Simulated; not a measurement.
# AlN: a normal mode against strain

How does the energy of AlN (F-43m, No. 216; 4 atoms in the cell) change over two coordinates at once? A grid of runs gives the map.

Computed with an electronic-structure code (DFT PBE, scalar-relativistic, plane waves, PAW, unless a step's input says otherwise).

6 further runs of the same task are left out: 6 set aside as unsound or not needed.

**1. The structure to begin with**

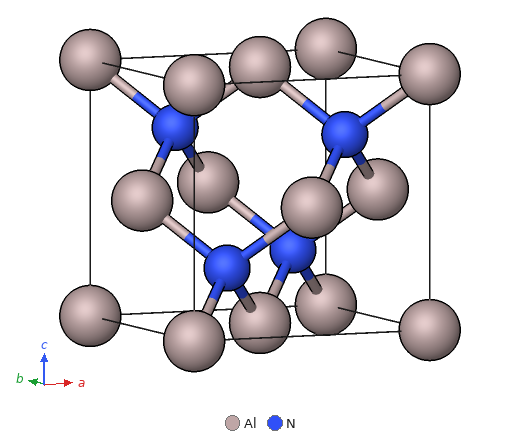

Start, viewed slightly off an axis; aluminium light grey, nitrogen blue. Atoms on the faces are drawn again on the opposite ones. The cell drawn here is the conventional one.

As a file:

```xyz
2
Lattice="0.0000 2.2016 2.2016 2.2016 0.0000 2.2016 2.2016 2.2016 0.0000" Properties=species:S:1:pos:R:3 pbc="T T T"
Al    0.0000    0.0000    0.0000
N     3.3024    3.3024    3.3024
```

It goes back to an entry of the Materials Project, which need not be the stable form.

This cell was relaxed beforehand with the same method: volume 10.67 Å³/atom, gap on the mesh 3.31 eV.

**2. Setting up the map**

The energy is mapped over a normal mode and a strain (zone-centre modes of the cell shown, which folds in the wave vector (0, 0, 1/2) of the primitive cell).

First coordinate, amplitude of mode 6 (564 cm⁻¹), largest displacement in the unstrained cell: 11 values from −0.069 Å. Second coordinate, equal normal strain along x, y and z: 7 values from −2.50 %.

Nothing else is relaxed (the pattern is fixed in fractional coordinates). Energies count from the relaxed high-symmetry cell. Points are written as (first, second).

The modes come from a phonon run on the reference cell, made beforehand.

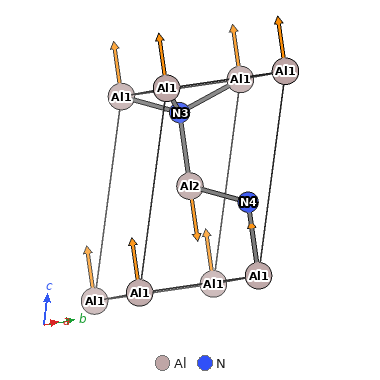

The reference structure; orange arrows give the pattern of the mode.

Displacement patterns for an amplitude of 1 (Å):

```csv
atom,x1,y1,z1
Al1,0.577,0.577,-0.577
Al2,-0.577,-0.577,0.577
N3,-0.019,-0.019,0.019
N4,0.019,0.019,-0.019
```

Below, 8 of the grid's runs; all are launched alike.

**3. The run at (−0.014 Å, −2.50 %)**

Input file input.yaml:

```yaml
crystal:
  lattice:
    - [0.0, -2.1465290356, -2.1465290356]
    - [-2.1465290356, 0.0, -2.1465290356]
    - [2.1465290356, 2.1465290356, -4.2930580711]
  atoms:
    - { symbol: Al, position: [0.0009047453, 0.0009047453, -0.0027142358] }
    - { symbol: Al, position: [0.4990952547, 0.4990952547, 0.5027142358] }
    - { symbol: "N", position: [0.3749709813, 0.3749709813, 0.8750870561] }
    - { symbol: "N", position: [0.8750290187, 0.8750290187, 0.3749129439] }
basis:
  ecutwfc: 520.0
kpoints:
  mp_grid: { grid: [6, 6, 6] }
hamiltonian:
  xc: pbe
scf:
  occupations: { method: gaussian, width: 0.05 }
output:
  forces: true
  stress: true
  eigenvalues: true
```

Run with:

```console
$ dft run input.yaml --threads 1 --pin off --max-ram 2048MiB --backend cpu --events-out ev --progress --plain --runs-dir out
```

What it wrote:

```text
Warning: RAYON_NUM_THREADS=1 ignored (pool sized by the plan → 1); use --threads N
Engine: dft, aarch64-unknown-linux-gnu
Pseudopotentials: kind: paw
Pseudopotential: Al, paw, valence charge 3, recommended cutoff 420 eV (normal), Al.paw
Pseudopotential: N, paw, valence charge 5, recommended cutoff 420 eV (normal), N.paw
Functional definition: PBE
  parameter kappa = 0.804
  parameter beta = 0.06672455060314922
  exchange = pbe_x(kappa = kappa, mu = beta*pi^2/3)
  correlation = pbe_c(beta = beta)
Crystal: 4 atoms, lattice volume = 39.561 Å³
Basis set: ecut = 520 eV, 1075 PW (Γ), exchange–correlation on 48×48×80 points (8 copies of the dense FFT grid, shifted against one another)
Bands: 12, of which v1, the nominal top of the filled ones, is band 8 counted from 1 (7 counted from 0)
Symmetry: 6 space group operations
Space group: R3m (ITA 160), of the structure as read, at distance tolerance 3.4e-5 Å
k-points: 32 of 216 (time reversal used)
Non-local potential: Al, projectors of the file, l = 0: 2, l = 1: 2, l = 2: 1
Non-local potential: N, projectors of the file, l = 0: 2, l = 1: 2, l = 2: 1
PAW form: soft (Blöchl's): semilocal exchange-correlation on the pseudo side does not see the compensation charge
PAW one-centre angular grid: Al, 110 points (default); XC on 64 Gauss nodes
PAW one-centre angular grid: N, 110 points (default); XC on 64 Gauss nodes
Initial density: superposition of atomic densities (neutral atoms: chi_scale 0, normalization atom), corrected by the library's trained network
Initial wavefunctions: pseudopotential atomic-orbital guess
Functional: x = pbe(κ = 0.804, μ = 0.2195149727645171), c = pbe(β = 0.06672455060314922)
SCF iter   1: F=—  HF=-1848.267319 eV  |F-HF|=—  |Δ(HF+E_count)|=         —  Δρ=1.04e-3  dr2=8.36e-5  ethr=1.77e-3  ⟨swp⟩=5.7  Hψ=2530  notcnv=0
preconditioner: auto → none  [insulator: Δε(μ)=3.320 eV  Ē_g=13.626 eV  σ=0.050 eV  W_gap=1.00  n_scr=2 (ndim 8)  ℏωp=23.6 eV  f_vac=0.000  D(μ)=0.00/eV (n_scr^D=0)  ε∞_Penn≈4.0]
SCF iter   2: F=—  HF=-1848.267649 eV  |F-HF|=—  |Δ(HF+E_count)|=   3.30e-4  Δρ=4.69e-4  dr2=1.70e-5  ethr=5.23e-7  ⟨swp⟩=2.3  Hψ=893  notcnv=0
SCF iter   3: F=—  HF=-1848.267700 eV  |F-HF|=—  |Δ(HF+E_count)|=   5.13e-5  Δρ=8.87e-5  dr2=1.31e-6  ethr=1.06e-7  ⟨swp⟩=2.6  Hψ=643  notcnv=0
iter 4 did not close the SCF: its close was put off for the readings that it lacked (scf_convergence_deferred on its scf_iter line)
SCF iter   4: F=-1848.267701 eV  HF=-1848.267701 eV  |F-HF|=4.54e-9  |Δ(HF+E_count)|=   9.74e-7  Δρ=1.35e-5  dr2=5.14e-8  ethr=8.21e-9  ⟨swp⟩=2.1  Hψ=576  notcnv=0
iter 5 did not close the SCF: its close was put off for the readings that it lacked (scf_convergence_deferred on its scf_iter line)
SCF iter   5: F=-1848.267701 eV  HF=-1848.267701 eV  |F-HF|=6.19e-9  |Δ(HF+E_count)|=   1.84e-8  Δρ=5.71e-6  dr2=5.08e-9  ethr=3.21e-10  ⟨swp⟩=2.0  Hψ=557  notcnv=0
SCF iter   6: F=-1848.267701 eV  HF=-1848.267701 eV  |F-HF|=4.21e-10  |Δ(HF+E_count)|=   7.39e-9  Δρ=1.41e-6  dr2=2.81e-10  ethr=3.18e-11  ⟨swp⟩=2.0  Hψ=1215  notcnv=0
SCF 1 converged in 6 iterations: F = -1848.267701 eV  dr2 = 2.81e-10
SCF converged after 6 iterations
Free energy (F): -1848.267701 eV
Harris-Foulkes:  -1848.267701 eV  (|F-HF|=4.21e-10)
Internal energy: -1848.267701 eV  (E = F + TS)
E sigma→0 (E₀):  -1848.267701 eV
Fermi energy:    9.215851 eV
--- Per-component energies (eV) ---
  E_band       = 38.149072
  E_kinetic    = 323.573276
  E_local      = -436.091957  (includes V_loc(G=0)·N_el)
  E_nonlocal   = 112.301691
  E_hartree    = 151.717988
  E_xc         = -205.009549
  E_vxc        = -217.640319  (∫ρ·V_xc dr)
  E_paw        = -1191.218594  (= ΣΔE_a)
  E_vpaw       = -47.429468  (= ΣTr[D̂ρ^β])
  E_aug_tail   = 0.000018  (compensation charges beyond the density's cutoff)
  E_ewald      = -603.540575
  E_smearing   = -0.000000  (= −TS)
  E_closure    = 0.000000  (closes the sum)
  Σ components = -1848.267701   (vs F -1848.267701, Δ=0.00e0)
--- Forces (eV/Å), atoms counted from 1 ---
  atom   1  Al     0.27934392     0.27934392    -0.27934392
  atom   2  Al    -0.29055378    -0.29055378     0.29055378
  atom   3  N      0.01774749     0.01774749    -0.01774749
  atom   4  N     -0.00654127    -0.00654127     0.00654127
  max |Σ_I F_I| component: 3.64e-6 eV/Å
--- Stress (GPa, compression-positive) ---
       17.013948       0.001501      -0.001501
        0.001501      17.013948      -0.001501
       -0.001501      -0.001501      17.013948
  P = ⅓ Tr σ = 17.0139 GPa (170.139 kbar)
--- Band table (eV; the first three rows and the last of 32) ---
  k-point 0: bands = ["-7.7513", "-5.5389", "1.4614", "7.0151", "7.0151", "7.5278", "7.5561", "7.5561", "12.1740", "15.3896", "17.7456", "18.9981"]
  k-point 1: bands = ["-7.6440", "-5.7530", "1.8441", "6.9395", "7.0398", "7.0398", "7.5235", "7.5235", "12.6492", "15.2937", "17.9147", "19.1595"]
  k-point 2: bands = ["-7.3345", "-6.2572", "2.8438", "5.6515", "7.1027", "7.1027", "7.4452", "7.4452", "13.5811", "14.9954", "18.3617", "19.6199"]
  k-point 31: bands = ["-5.1195", "-4.8988", "2.8430", "2.9168", "4.0513", "4.1862", "6.1198", "6.1915", "13.8780", "13.9895", "17.9984", "18.1679"]
```

Wall time 2.2 s (1 thread of Arm Neoverse V1, shared host); peak memory 0.3 GiB.

That is 162 meV from the zero.

**4. Point (−0.014 Å, −0.83 %)**

input.yaml, as its differences from that of step 3:

```diff
@@ -2,5 +2,5 @@
   lattice:
-    - [0.0, -2.1465290356, -2.1465290356]
-    - [-2.1465290356, 0.0, -2.1465290356]
-    - [2.1465290356, 2.1465290356, -4.2930580711]
+    - [0.0, -2.1832952252, -2.1832952252]
+    - [-2.1832952252, 0.0, -2.1832952252]
+    - [2.1832952252, 2.1832952252, -4.3665904504]
   atoms:
```

Run with:

```console
$ dft run input.yaml --threads 1 --pin off --max-ram 2048MiB --backend cpu --events-out ev --progress --plain --runs-dir out
```

What it wrote:

```text
[... 32 lines left out ...]
SCF 1 converged in 6 iterations: F = -1848.407299 eV  dr2 = 1.24e-10
SCF converged after 6 iterations
Free energy (F): -1848.407299 eV
Harris-Foulkes:  -1848.407299 eV  (|F-HF|=3.29e-10)
Internal energy: -1848.407299 eV  (E = F + TS)
E sigma→0 (E₀):  -1848.407299 eV
Fermi energy:    8.657418 eV
--- Per-component energies (eV) ---
  E_band       = 30.920056
  E_kinetic    = 318.925576
  E_local      = -445.460346  (includes V_loc(G=0)·N_el)
  E_nonlocal   = 111.267472
  E_hartree    = 154.392644
  E_xc         = -203.678553
  E_vxc        = -215.923638  (∫ρ·V_xc dr)
  E_paw        = -1190.477020  (= ΣΔE_a)
  E_vpaw       = -46.674194  (= ΣTr[D̂ρ^β])
  E_aug_tail   = 0.000020  (compensation charges beyond the density's cutoff)
  E_ewald      = -593.377091
  E_smearing   = -0.000000  (= −TS)
  E_closure    = -0.000000  (closes the sum)
  Σ components = -1848.407299   (vs F -1848.407299, Δ=0.00e0)
--- Forces (eV/Å), atoms counted from 1 ---
  atom   1  Al     0.25705585     0.25705585    -0.25705585
  atom   2  Al    -0.26720603    -0.26720603     0.26720603
  atom   3  N      0.00595307     0.00595307    -0.00595307
  atom   4  N      0.00419345     0.00419345    -0.00419345
  max |Σ_I F_I| component: 3.66e-6 eV/Å
--- Stress (GPa, compression-positive) ---
        5.092141       0.000482      -0.000482
        0.000482       5.092141      -0.000482
       -0.000482      -0.000482       5.092141
  P = ⅓ Tr σ = 5.0921 GPa (50.921 kbar)
--- Band table (eV; the first three rows and the last of 32) ---
  k-point 0: bands = ["-7.9975", "-5.9389", "1.1330", "6.4754", "6.4754", "6.9825", "7.0100", "7.0100", "11.1727", "14.3763", "16.8484", "18.1296"]
  k-point 1: bands = ["-7.8963", "-6.1338", "1.4915", "6.3934", "6.4999", "6.4999", "6.9777", "6.9777", "11.6589", "14.2889", "16.9953", "18.2820"]
  k-point 2: bands = ["-7.6057", "-6.5973", "2.4363", "5.1319", "6.5623", "6.5623", "6.8999", "6.8999", "12.5958", "14.0030", "17.3934", "18.6587"]
  k-point 31: bands = ["-5.5569", "-5.3386", "2.4458", "2.5272", "3.6168", "3.7561", "5.6136", "5.6854", "13.1969", "13.3077", "17.0298", "17.1853"]
```

Wall time 2.2 s (1 thread of Arm Neoverse V1, shared host); peak memory 0.3 GiB.

That is 23 meV from the zero.

**5. Grid point (−0.028 Å, 2.50 %)**

Input file input.yaml:

```yaml
crystal:
  lattice:
    - [0.0, -2.2566074476, -2.2566074476]
    - [-2.2566074476, 0.0, -2.2566074476]
    - [2.2566074476, 2.2566074476, -4.5132148953]
  atoms:
    - { symbol: Al, position: [0.0018094905, 0.0018094905, -0.0054284716] }
    - { symbol: Al, position: [0.4981905095, 0.4981905095, 0.5054284716] }
    - { symbol: "N", position: [0.3749419626, 0.3749419626, 0.8751741121] }
    - { symbol: "N", position: [0.8750580374, 0.8750580374, 0.3748258879] }
basis:
  ecutwfc: 520.0
kpoints:
  mp_grid: { grid: [6, 6, 6] }
hamiltonian:
  xc: pbe
scf:
  occupations: { method: gaussian, width: 0.05 }
output:
  forces: true
  stress: true
  eigenvalues: true
```

Run with:

```console
$ dft run input.yaml --threads 1 --pin off --max-ram 2048MiB --backend cpu --events-out ev --progress --plain --runs-dir out
```

What it wrote:

```text
Warning: RAYON_NUM_THREADS=1 ignored (pool sized by the plan → 1); use --threads N
[... 9 set-up lines as earlier in the session ...]
Crystal: 4 atoms, lattice volume = 45.965 Å³
Basis set: ecut = 520 eV, 1219 PW (Γ), exchange–correlation on 48×48×90 points (8 copies of the dense FFT grid, shifted against one another)
Bands: 12, of which v1, the nominal top of the filled ones, is band 8 counted from 1 (7 counted from 0)
[... 1 set-up line as earlier in the session ...]
Space group: R3m (ITA 160), of the structure as read, at distance tolerance 3.6e-5 Å
k-points: 32 of 216 (time reversal used)
[... 8 set-up lines as earlier in the session ...]
SCF iter   1: F=—  HF=-1848.273346 eV  |F-HF|=—  |Δ(HF+E_count)|=         —  Δρ=8.97e-4  dr2=1.37e-4  ethr=1.77e-3  ⟨swp⟩=6.1  Hψ=2522  notcnv=0
preconditioner: auto → none  [insulator: Δε(μ)=3.162 eV  Ē_g=12.413 eV  σ=0.050 eV  W_gap=1.00  n_scr=2 (ndim 8)  ℏωp=21.9 eV  f_vac=0.000  D(μ)=0.00/eV (n_scr^D=0)  ε∞_Penn≈4.1]
SCF iter   2: F=—  HF=-1848.273492 eV  |F-HF|=—  |Δ(HF+E_count)|=   1.46e-4  Δρ=4.06e-4  dr2=2.51e-5  ethr=8.58e-7  ⟨swp⟩=2.3  Hψ=883  notcnv=0
SCF iter   3: F=—  HF=-1848.273537 eV  |F-HF|=—  |Δ(HF+E_count)|=   4.45e-5  Δρ=9.31e-5  dr2=4.44e-6  ethr=1.57e-7  ⟨swp⟩=2.0  Hψ=576  notcnv=0
SCF iter   4: F=—  HF=-1848.273538 eV  |F-HF|=—  |Δ(HF+E_count)|=   1.12e-6  Δρ=1.90e-5  dr2=1.05e-7  ethr=2.78e-8  ⟨swp⟩=2.1  Hψ=557  notcnv=0
iter 5 did not close the SCF: its close was put off for the readings that it lacked (scf_convergence_deferred on its scf_iter line)
SCF iter   5: F=-1848.273538 eV  HF=-1848.273538 eV  |F-HF|=1.28e-8  |Δ(HF+E_count)|=   7.38e-8  Δρ=6.23e-6  dr2=6.86e-9  ethr=6.55e-10  ⟨swp⟩=2.1  Hψ=581  notcnv=0
SCF iter   6: F=-1848.273538 eV  HF=-1848.273538 eV  |F-HF|=2.04e-10  |Δ(HF+E_count)|=   1.46e-8  Δρ=7.85e-7  dr2=1.67e-10  ethr=4.29e-11  ⟨swp⟩=1.4  Hψ=1156  notcnv=0
SCF 1 converged in 6 iterations: F = -1848.273538 eV  dr2 = 1.67e-10
SCF converged after 6 iterations
Free energy (F): -1848.273538 eV
Harris-Foulkes:  -1848.273538 eV  (|F-HF|=2.04e-10)
Internal energy: -1848.273538 eV  (E = F + TS)
E sigma→0 (E₀):  -1848.273538 eV
Fermi energy:    7.661347 eV
--- Per-component energies (eV) ---
  E_band       = 17.754708
  E_kinetic    = 310.496995
  E_local      = -463.650014  (includes V_loc(G=0)·N_el)
  E_nonlocal   = 109.619753
  E_hartree    = 159.658486
  E_xc         = -201.178980
  E_vxc        = -212.684225  (∫ρ·V_xc dr)
  E_paw        = -1189.177578  (= ΣΔE_a)
  E_vpaw       = -45.344569  (= ΣTr[D̂ρ^β])
  E_aug_tail   = 0.000018  (compensation charges beyond the density's cutoff)
  E_ewald      = -574.042218
  E_smearing   = -0.000000  (= −TS)
  E_closure    = 0.000000  (closes the sum)
  Σ components = -1848.273538   (vs F -1848.273538, Δ=0.00e0)
--- Forces (eV/Å), atoms counted from 1 ---
  atom   1  Al     0.42920232     0.42920232    -0.42920232
  atom   2  Al    -0.45834673    -0.45834673     0.45834673
  atom   3  N     -0.01967267    -0.01967267     0.01967267
  atom   4  N      0.04881897     0.04881897    -0.04881897
  max |Σ_I F_I| component: 1.88e-6 eV/Å
--- Stress (GPa, compression-positive) ---
      -12.245876       0.017349      -0.017349
        0.017349     -12.245876      -0.017349
       -0.017349      -0.017349     -12.245876
  P = ⅓ Tr σ = -12.2459 GPa (-122.459 kbar)
--- Band table (eV; the first three rows and the last of 32) ---
  k-point 0: bands = ["-8.4650", "-6.6473", "0.5337", "5.4238", "5.4238", "5.9881", "6.0792", "6.0792", "9.3214", "12.5065", "15.1846", "16.5026"]
  k-point 1: bands = ["-8.3783", "-6.8063", "0.8487", "5.3914", "5.4416", "5.4416", "6.0536", "6.0536", "9.8330", "12.4331", "15.2924", "16.6356"]
  k-point 2: bands = ["-8.1366", "-7.1833", "1.6906", "4.1816", "5.4824", "5.4824", "5.9976", "5.9976", "10.7722", "12.1733", "15.5997", "16.7440"]
  k-point 31: bands = ["-6.4570", "-6.0328", "1.6496", "1.8389", "2.7724", "3.0658", "4.6659", "4.8079", "11.8799", "12.0973", "15.1202", "15.3765"]
```

It took 2.7 s on 1 thread of Arm Neoverse V1, shared host; peak memory 0.3 GiB.

Energy on the map's scale: 156 meV.

**6. The run at (−0.014 Å, 0.00 %)**

Input file input.yaml:

```yaml
crystal:
  lattice:
    - [0.0, -2.2015682416, -2.2015682416]
    - [-2.2015682416, 0.0, -2.2015682416]
    - [2.2015682416, 2.2015682416, -4.4031364832]
  atoms:
    - { symbol: Al, position: [0.0009047453, 0.0009047453, -0.0027142358] }
    - { symbol: Al, position: [0.4990952547, 0.4990952547, 0.5027142358] }
    - { symbol: "N", position: [0.3749709813, 0.3749709813, 0.8750870561] }
    - { symbol: "N", position: [0.8750290187, 0.8750290187, 0.3749129439] }
basis:
  ecutwfc: 520.0
kpoints:
  mp_grid: { grid: [6, 6, 6] }
hamiltonian:
  xc: pbe
scf:
  occupations: { method: gaussian, width: 0.05 }
output:
  forces: true
  stress: true
  eigenvalues: true
```

Run with:

```console
$ dft run input.yaml --threads 1 --pin off --max-ram 2048MiB --backend cpu --events-out ev --progress --plain --runs-dir out
```

What it wrote:

```text
[... 32 lines left out ...]
SCF 1 converged in 6 iterations: F = -1848.423801 eV  dr2 = 9.06e-11
SCF converged after 6 iterations
Free energy (F): -1848.423801 eV
Harris-Foulkes:  -1848.423801 eV  (|F-HF|=1.89e-10)
Internal energy: -1848.423801 eV  (E = F + TS)
E sigma→0 (E₀):  -1848.423801 eV
Fermi energy:    8.391207 eV
--- Per-component energies (eV) ---
  E_band       = 27.493325
  E_kinetic    = 316.721829
  E_local      = -450.043936  (includes V_loc(G=0)·N_el)
  E_nonlocal   = 110.805793
  E_hartree    = 155.712124
  E_xc         = -203.036328
  E_vxc        = -215.093343  (∫ρ·V_xc dr)
  E_paw        = -1190.131238  (= ΣΔE_a)
  E_vpaw       = -46.321164  (= ΣTr[D̂ρ^β])
  E_aug_tail   = 0.000018  (compensation charges beyond the density's cutoff)
  E_ewald      = -588.452061
  E_smearing   = -0.000000  (= −TS)
  E_closure    = -0.000000  (closes the sum)
  Σ components = -1848.423801   (vs F -1848.423801, Δ=0.00e0)
--- Forces (eV/Å), atoms counted from 1 ---
  atom   1  Al     0.24663958     0.24663958    -0.24663958
  atom   2  Al    -0.25630486    -0.25630486     0.25630486
  atom   3  N      0.00067227     0.00067227    -0.00067227
  atom   4  N      0.00899293     0.00899293    -0.00899293
  max |Σ_I F_I| component: 7.90e-8 eV/Å
--- Stress (GPa, compression-positive) ---
        0.026280      -0.000070       0.000070
       -0.000070       0.026280       0.000070
        0.000070       0.000070       0.026280
  P = ⅓ Tr σ = 0.0263 GPa (0.263 kbar)
--- Band table (eV; the first three rows and the last of 32) ---
  k-point 0: bands = ["-8.1140", "-6.1282", "0.9775", "6.2194", "6.2194", "6.7233", "6.7505", "6.7505", "10.6953", "13.8911", "16.4191", "17.7137"]
  k-point 1: bands = ["-8.0158", "-6.3143", "1.3247", "6.1332", "6.2438", "6.2438", "6.7183", "6.7183", "11.1873", "13.8076", "16.5555", "17.8615"]
  k-point 2: bands = ["-7.7342", "-6.7587", "2.2433", "4.8844", "6.3059", "6.3059", "6.6408", "6.6408", "12.1261", "13.5279", "16.9303", "18.1598"]
  k-point 31: bands = ["-5.7638", "-5.5469", "2.2560", "2.3413", "3.4121", "3.5537", "5.3740", "5.4458", "12.8713", "12.9817", "16.5602", "16.7088"]
```

Wall time 2.3 s (1 thread of Arm Neoverse V1, shared host); peak memory 0.3 GiB.

On the map this point reads 6 meV.

**7. Grid point (−0.028 Å, −0.83 %)**

Input file input.yaml:

```yaml
crystal:
  lattice:
    - [0.0, -2.1832952252, -2.1832952252]
    - [-2.1832952252, 0.0, -2.1832952252]
    - [2.1832952252, 2.1832952252, -4.3665904504]
  atoms:
    - { symbol: Al, position: [0.0018094905, 0.0018094905, -0.0054284716] }
    - { symbol: Al, position: [0.4981905095, 0.4981905095, 0.5054284716] }
    - { symbol: "N", position: [0.3749419626, 0.3749419626, 0.8751741121] }
    - { symbol: "N", position: [0.8750580374, 0.8750580374, 0.3748258879] }
basis:
  ecutwfc: 520.0
kpoints:
  mp_grid: { grid: [6, 6, 6] }
hamiltonian:
  xc: pbe
scf:
  occupations: { method: gaussian, width: 0.05 }
output:
  forces: true
  stress: true
  eigenvalues: true
```

Run with:

```console
$ dft run input.yaml --threads 1 --pin off --max-ram 2048MiB --backend cpu --events-out ev --progress --plain --runs-dir out
```

What it wrote:

```text
[... 32 lines left out ...]
SCF 1 converged in 6 iterations: F = -1848.388659 eV  dr2 = 1.13e-10
SCF converged after 6 iterations
Free energy (F): -1848.388659 eV
Harris-Foulkes:  -1848.388659 eV  (|F-HF|=1.84e-10)
Internal energy: -1848.388659 eV  (E = F + TS)
E sigma→0 (E₀):  -1848.388659 eV
Fermi energy:    8.688815 eV
--- Per-component energies (eV) ---
  E_band       = 30.893292
  E_kinetic    = 318.938525
  E_local      = -445.534116  (includes V_loc(G=0)·N_el)
  E_nonlocal   = 111.279174
  E_hartree    = 154.406313
  E_xc         = -203.680157
  E_vxc        = -215.925215  (∫ρ·V_xc dr)
  E_paw        = -1190.480606  (= ΣΔE_a)
  E_vpaw       = -46.677614  (= ΣTr[D̂ρ^β])
  E_aug_tail   = 0.000020  (compensation charges beyond the density's cutoff)
  E_ewald      = -593.317812
  E_smearing   = -0.000000  (= −TS)
  E_closure    = 0.000000  (closes the sum)
  Σ components = -1848.388659   (vs F -1848.388659, Δ=0.00e0)
--- Forces (eV/Å), atoms counted from 1 ---
  atom   1  Al     0.50642803     0.50642803    -0.50642803
  atom   2  Al    -0.54226500    -0.54226500     0.54226500
  atom   3  N      0.02019673     0.02019673    -0.02019673
  atom   4  N      0.01564258     0.01564258    -0.01564258
  max |Σ_I F_I| component: 2.34e-6 eV/Å
--- Stress (GPa, compression-positive) ---
        5.185004       0.026767      -0.026767
        0.026767       5.185004      -0.026767
       -0.026767      -0.026767       5.185004
  P = ⅓ Tr σ = 5.1850 GPa (51.850 kbar)
--- Band table (eV; the first three rows and the last of 32) ---
  k-point 0: bands = ["-8.0166", "-5.9238", "1.1297", "6.4022", "6.4022", "6.9839", "7.0795", "7.0795", "11.1590", "14.3844", "16.8455", "18.1141"]
  k-point 1: bands = ["-7.9181", "-6.1163", "1.4880", "6.3947", "6.4204", "6.4204", "7.0535", "7.0535", "11.6450", "14.2968", "16.9926", "18.2652"]
  k-point 2: bands = ["-7.6406", "-6.5667", "2.4309", "5.1346", "6.4619", "6.4619", "6.9965", "6.9965", "12.5783", "14.0129", "17.3886", "18.6679"]
  k-point 31: bands = ["-5.6682", "-5.2319", "2.3884", "2.5469", "3.5587", "3.8337", "5.5829", "5.7255", "13.1370", "13.3585", "16.9476", "17.2581"]
```

It took 2.2 s on 1 thread of Arm Neoverse V1, shared host; peak memory 0.3 GiB.

Energy on the map's scale: 41 meV.

[end of part 1 of 2]
